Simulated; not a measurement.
# NH₃ (triplet): trial inputs and their diagnosis at distance H1–H2 along a hydrogen transfer = 1.121 Å

2 inputs are run for NH₃ (triplet) as typed; the log has to tell whether the result can be used and what must change.

Method: the settings change from run to run; program: unnamed code, Gaussian basis.

6 further runs of the same task are left out: 6 that didn't finish.

## (1) The system

The geometry derives from fragments relaxed apart (PBE0/def2-TZVP) and kept rigid, so it is no stationary point. A hydrogen atom is moved between rigid fragments.

4 atoms, charge 0, spin multiplicity 3.

Atoms are counted from 1 here; the program's logs count them from 0.

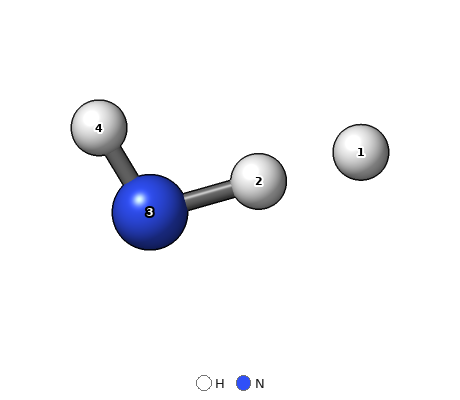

The geometry (hydrogen white, nitrogen blue); atoms are numbered from 1 in the order of the file.

## (2) Try 1

Input file in.yaml:

```yaml
crystal:
  periodic: [false, false, false]
  atoms:
    - {symbol: H, position_ang: [-2.119721, 0.059434, 0.000000]}
    - {symbol: H, position_ang: [-0.998721, 0.059434, 0.000000]}
    - {symbol: N, position_ang: [0.191279, 0.059434, 0.000000]}
    - {symbol: H, position_ang: [0.460361, -0.944792, 0.000000]}
basis:
  gaussian: {orbitals: 6-31G}
magnetization: {spin_polarized: false, initial_magnetization: 2}
correlation: {method: sc_nevpt2, electrons: outside_noble_gas, active_space: {window: {electrons: 2, orbitals: 7}}}
scf: {lower_state_search: off}
output: {forces: true}
```

Command:

```sh
$ dft run in.yaml --threads 1 --pin off --events-out ev --progress --plain --max-ram 2393MiB
```

Log:

```text
Functional definition: HF
  name "HF"
  cite "Fock, Z. Phys. 61, 126 (1930) doi:10.1007/BF01340294"
  parent pbe
  exchange = exact_x
  correlation = 0
these checks for a lower state are left out or cut short: stability, starts, cluster_reference, orbital_swaps, neighbouring_geometries, increment
228 factors; integrals over basis functions are off by at most 5.4e-4 eV
mean field evaluation 1: about -1523.1382 eV, gradient 1.1e1 eV
mean field evaluation 2: about -1523.1379 eV, gradient 1.1e1 eV
mean field evaluation 4: about -1523.6244 eV, gradient 2.7e0 eV
mean field evaluation 8: about -1523.6992 eV, gradient 1.5e-1 eV
mean field -1523.69958740 eV, -55.9949270363 hartree, gradient 7.8e-6 eV, S^2 2.000000; 0 other end points of the search recorded, 0 dependent functions left out
reference -1523.69958740 eV, -55.9949270363 hartree; 6, 4 occupied and 9, 11 virtual orbitals, 228 factors
state -1523.75313899 eV, -55.9968950208 hartree
state -1523.75313899 eV, -55.9968950208 hartree; corrected -1526.34826958 eV, -56.0922643111 hartree
WARN: 3 active orbitals are nearly empty or full. The corrections depend on them more than the energy does, and are more stable in an active space without them
the calculation of the forces begins
Error: an active orbital is full or empty, and SC-NEVPT2 has no forces then: leave it out of the active space
```

Run time: 0.21 s. Hardware: 1 thread of Intel Xeon Platinum 8259CL at 2.50GHz, shared host.

**Diagnosis.** The run stopped with an error. It says: «an active orbital is full or empty, and SC-NEVPT2 has no forces then: leave it out of the active space». Cure: drop the forces, or choose an active space whose orbitals are all partly filled.

## (3) Try 2

Input file in.yaml:

```yaml
crystal:
  periodic: [false, false, false]
  atoms:
    - {symbol: H, position_ang: [-2.119721, 0.059434, 0.000000]}
    - {symbol: H, position_ang: [-0.998721, 0.059434, 0.000000]}
    - {symbol: N, position_ang: [0.191279, 0.059434, 0.000000]}
    - {symbol: H, position_ang: [0.460361, -0.944792, 0.000000]}
basis:
  gaussian: {orbitals: def2-mTZVP}
magnetization: {spin_polarized: false, initial_magnetization: 2}
hamiltonian: {xc: r2scan}
correlation: {method: sc_nevpt2, electrons: all, active_space: {window: {electrons: 4, orbitals: 4}}}
```

Same command.

Log:

```text
Error: invalid value for `correlation.active_space`: it starts from restricted Hartree–Fock orbitals; set hamiltonian.xc: hf without magnetization.spin_polarized
```

Wall time 0.03 s (1 thread of Intel Xeon Platinum 8259CL at 2.50GHz, shared host).

**Diagnosis.** The run was refused. An active space is asked on a functional's orbitals. Cure: start from Hartree-Fock.

## (4) Summary

```csv
try,level,ended,cause,time
1,"NEVPT2(2,7)/6-31G",stopped by an error,"an active orbital is full or empty, and SC-NEVPT2 has no forces then: leave it out of the active space",0.21 s
2,"NEVPT2(4,4)/def2-mTZVP",refused,an active space is asked on a functional's orbitals,0.03 s
```

1 stopped by an error, 1 refused.
